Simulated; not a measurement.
## A series of single points on TiAl

System: TiAl (P-6m2, 2 atoms in the cell).
Method: DFT PBE, scalar-relativistic, plane waves, PAW, PAW set soft_1, no spin polarisation.

The 9 runs differ only in the geometry, by a strain of the cell at fixed fractional positions. Against run 5, the strain is εzz = η. The structure derives from a Materials Project entry.

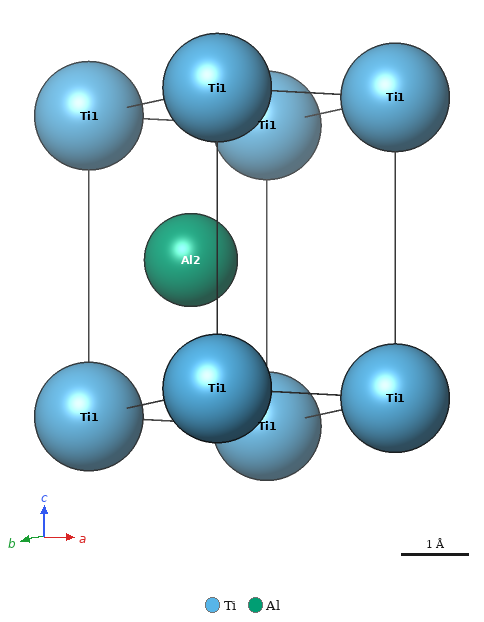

Figure 1. The structure of run 5 (spheres-only view of the cell of the calculation, seen at an oblique angle; atoms are numbered from 1 in the order of the input).

### Input of run 5
```yaml
crystal:
  lattice:
    - [2.7729, 0.0, 0.0]
    - [-1.38645, 2.4014018422, 0.0]
    - [0.0, 0.0, 4.6484095146]
  atoms:
    - { symbol: Ti, position: [0.0, 0.0, 0.0] }
    - { symbol: Al, position: [0.3333333333, 0.6666666667, 0.5] }
basis:
  ecutwfc: 520.0
kpoints:
  mp_grid: { grid: [18, 18, 10] }
hamiltonian:
  xc: pbe
  pseudopotentials: { kind: paw, paw: { folder: soft_1 } }
scf:
  occupations: { method: gaussian, width: 0.15 }
output:
  forces: true
  stress: true
  eigenvalues: true
```

Command:
```bash
dft run input.yaml --threads 1 --pin off --max-ram 2048MiB --backend cpu --events-out ev --progress --plain --runs-dir out
```

Run 7 differs from it as follows:
```diff
-    - [0.0, 0.0, 4.6484095146]
+    - [0.0, 0.0, 4.9273]
```

### Results, with one run withheld

```csv
run,strain parameter η (%),"free energy per atom, from the lowest run given (meV)",pressure (GPa)
1,−12.0000,305.28,35.04
2,−8.9990,179.21,26.77
3,−6.0001,89.66,19.73
4,−2.9991,32.53,13.82
5,0.0000,3.93,8.92
6,3.0008,0.00,4.92
7,5.9997,?,?
8,9.0007,51.05,−0.84
9,11.9996,98.65,−2.84
```

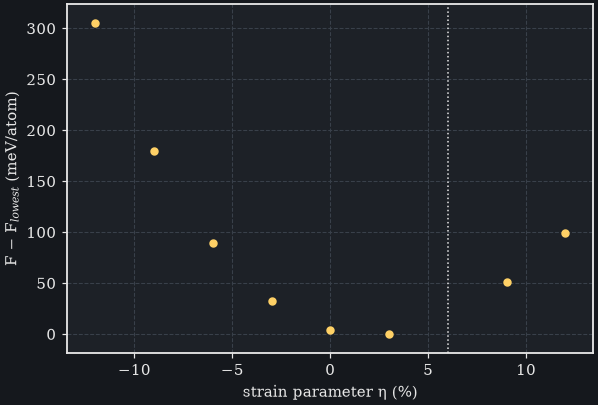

Figure 2. Free energy per atom of the runs given; the dotted line marks run 7.

What should run 7 give?

A cubic polynomial in the coordinate, fitted to the 8 runs given, misses them by at most 0.14 meV per atom. With x = η + 0.7496, it reads F = 8.5427 − 7.3076 x + 1.4285 x² − 0.023637 x³ (meV per atom). At run 7 it gives 17.03 meV per atom, and the run itself gives 16.96. The fit has its minimum at η = 1.9952 %.

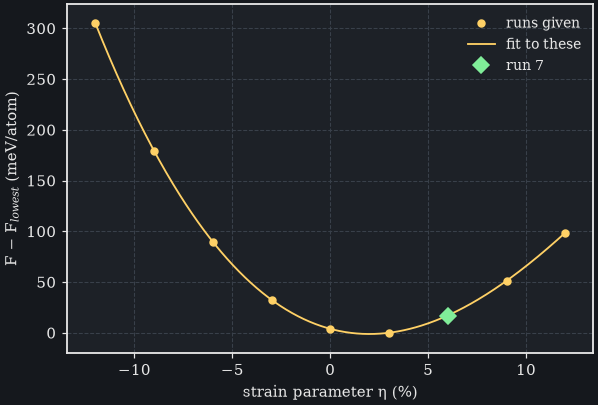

Figure 3. The fit and the withheld run.

### Output, shortened to warnings, some set-up lines, iterations and results (run 7)
```
Basis set: ecut = 520 eV, 871 PW (Γ), exchange–correlation on 48×48×80 points (8 copies of the dense FFT grid, shifted against one another)
Symmetry: 12 space group operations
k-points: 222 of 3240 (time reversal used)
Initial density: superposition of atomic densities (chi_scale 0.1, normalization cell, long waves kept (reshape's long-wave potential 0.00 eV rms))
[...]
SCF iter   1: F=—  HF=-3037.907769 eV  |F-HF|=—  |Δ(HF+E_count)|=         —  Δρ=3.96e-2  dr2=1.04e0  ethr=3.10e-3  ⟨swp⟩=4.8  Hψ=13372  notcnv=0
SCF iter   2: F=—  HF=-3037.742149 eV  |F-HF|=—  |Δ(HF+E_count)|=   1.66e-1  Δρ=2.41e-2  dr2=6.67e-1  ethr=3.10e-3  ⟨swp⟩=2.1  Hψ=5383  notcnv=0  defer=24
SCF iter   3: F=—  HF=-3037.600084 eV  |F-HF|=—  |Δ(HF+E_count)|=   1.42e-1  Δρ=8.76e-3  dr2=3.90e-2  ethr=3.10e-3  ⟨swp⟩=2.1  Hψ=4376  notcnv=0  defer=24
SCF iter   4: F=—  HF=-3037.587926 eV  |F-HF|=—  |Δ(HF+E_count)|=   1.22e-2  Δρ=1.59e-3  dr2=6.51e-4  ethr=2.60e-4  ⟨swp⟩=2.4  Hψ=5916  notcnv=0  defer=33
SCF iter   5: F=—  HF=-3037.587801 eV  |F-HF|=—  |Δ(HF+E_count)|=   1.25e-4  Δρ=3.96e-4  dr2=3.30e-5  ethr=4.34e-6  ⟨swp⟩=1.2  Hψ=2817  notcnv=0  defer=33
SCF iter   6: F=—  HF=-3037.587807 eV  |F-HF|=—  |Δ(HF+E_count)|=   6.16e-6  Δρ=5.36e-5  dr2=6.57e-7  ethr=2.20e-7  ⟨swp⟩=2.5  Hψ=3556  notcnv=0  defer=33
SCF iter   7: F=-3037.587807 eV  HF=-3037.587807 eV  |F-HF|=2.89e-9  |Δ(HF+E_count)|=   5.03e-9  Δρ=5.06e-6  dr2=5.88e-9  ethr=6.67e-10  ⟨swp⟩=5.5  Hψ=12352  notcnv=0
SCF 1 converged in 7 iterations: F = -3037.587807 eV  dr2 = 5.88e-9
SCF converged after 7 iterations
Free energy (F): -3037.587807 eV
Harris-Foulkes:  -3037.587807 eV  (|F-HF|=2.89e-9)
Internal energy: -3037.566201 eV  (E = F + TS)
E sigma→0 (E₀):  -3037.577004 eV
Entropy (-TS):   -0.021606 eV (-10.803 meV/atom)
Fermi energy:    10.716429 eV
--- Per-component energies (eV) ---
  E_band       = -166.612569
  E_kinetic    = 304.742802
  E_local      = -1259.262853  (includes V_loc(G=0)·N_el)
  E_nonlocal   = 71.144291
  E_hartree    = 534.882966
  E_xc         = -154.288778
  E_vxc        = -175.217182  (∫ρ·V_xc dr)
  E_paw        = -1511.942266  (= ΣΔE_a)
  E_vpaw       = -177.787945  (= ΣTr[D̂ρ^β])
  E_aug_tail   = -0.000026  (compensation charges beyond the density's cutoff)
  E_ewald      = -1022.842337
  E_smearing   = -0.021606  (= −TS)
  E_closure    = 0.000000  (closes the sum)
  Σ components = -3037.587807   (vs F -3037.587807, Δ=0.00e0)
--- Forces (eV/Å), atoms counted from 1 ---
  atom   1  Ti     0.00000000     0.00000000     0.00000000
  atom   2  Al     0.00000000    -0.00000000     0.00000000
  max |Σ_I F_I| component: 2.31e-17 eV/Å
--- Stress (GPa, compression-positive) ---
        7.071786       0.000000       0.000000
        0.000000       7.071786       0.000000
        0.000000       0.000000      -9.019153
  P = ⅓ Tr σ = 1.7081 GPa (17.081 kbar)
```

Timing: 9 timed runs behind this (PBE single point; inputs of 2 atoms) took 2.6 to 3.7 s of wall time each (median 3 s), on one thread of AMD EPYC 9R45 (Zen 5). The hosts were shared, so the times are rough. The program was a development build.
